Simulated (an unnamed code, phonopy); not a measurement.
# NbC (Niobocarbide): optical frequency at Gamma without the LO-TO term against V/V0, fitted and tested on a withheld row

System: NbC (Niobocarbide), 1 Nb and 1 C in the cell, space group Fm-3m. Cell as run: a = 3.146, b = 3.146, c = 3.146 Å, angles 60.0, 60.0, 60.0°, 2 atoms. From the study “Grüneisen parameters and expansion of NbC (Niobocarbide, Fm-3m)”.

Method: DFT PBEsol, scalar-relativistic, plane waves, PAW; PAW set soft_1 (unnamed code). Settings shared by all rows: cutoff 420 eV.

Computed values, one withheld:

| V/V0 | optical frequency at Gamma without the LO-TO term (cm⁻¹) |
| --- | --- |
| 0.97 | 577.63 |
| 0.985 | 561.26 |
| 1 | 545.13 |
| 1.015 | 529.21 |
| 1.03 | ? |
| 1.05 | 492.87 |

Q: What optical frequency at Gamma without the LO-TO term should the row at V/V0 = 1.03 hold? Fit a suitable law to the other rows.

**Law.** A mode with a constant Grüneisen parameter γ obeys ln ω = const − γ ln V, a straight line in u = ln(V/1.015). In symbols, ln ω = c0 + c1 u, with optical frequency at Gamma without the LO-TO term in cm⁻¹.

**Fit.** Least squares on 5 rows: the means are -0.0112674 for u and 6.29234 for ln ω; the sums about the means are Sxx = 0.00369282 and Sxy = -0.00740691. So c1 = Sxy/Sxx = -2.0058 and c0 = 6.29234 − c1 × (-0.0112674) = 6.26974.

| V/V0 | u | ln ω | computed | fit | computed − fit |
| --- | --- | --- | --- | --- | --- |
| 0.97 | -0.045348 | 6.3589 | 577.63 | 578.651 | -1.021 |
| 0.985 | -0.030002 | 6.3302 | 561.26 | 561.111 | 0.149 |
| 1 | -0.014889 | 6.3010 | 545.13 | 544.356 | 0.774 |
| 1.015 | 0 | 6.2714 | 529.21 | 528.340 | 0.870 |
| 1.05 | 0.033902 | 6.2002 | 492.87 | 493.607 | -0.737 |

The slope gives γ = −c1 = 2.01: the frequency falls as the cell expands.

**Prediction.** At V/V0 = 1.03, u = 0.01467, the fit gives ln ω = 6.2403, so the law predicts 513.020 cm⁻¹. The computed value is 513.51 cm⁻¹, 0.490 above the prediction (0.1 % of it). The row lies between fitted rows, so this is an interpolation.

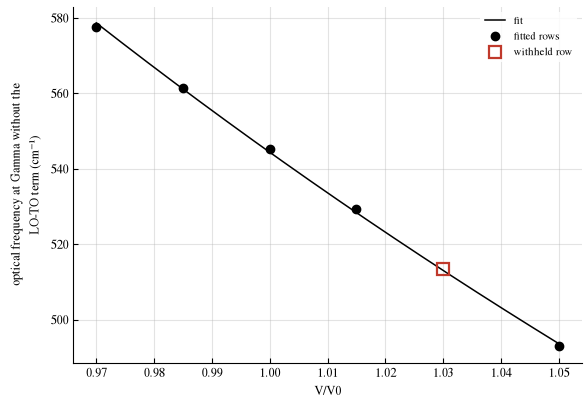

The rows, the fitted law and the withheld row.

Wall times in the study that this comes from, which may hold more runs than are used here (unnamed code, PBEsol, NbC, 2 atoms, cutoff 420 eV), all on 8 threads of Arm Neoverse N1, shared host:

| run | k-mesh | q-mesh | runs | wall time |
| --- | --- | --- | --- | --- |
| SCF | 8×8×8 | – | 1 | 1.1 s |
| cell relaxation | 16×16×16 | – | 2 | 2.8 to 4.9 s each |
| DFPT phonons | 16×16×16 | 4×4×4 | 6 | 3.7 to 3.8 min each |
| SCF | 16×16×16 | – | 5 | 1.1 to 1.6 s each |

[Hosts, paths, dates, database ids (printed as entryN), source tags and the programs' standing remarks are cut or masked in the printed files.]

[A step with changed settings may run another functional than the one named; its input shows which.]
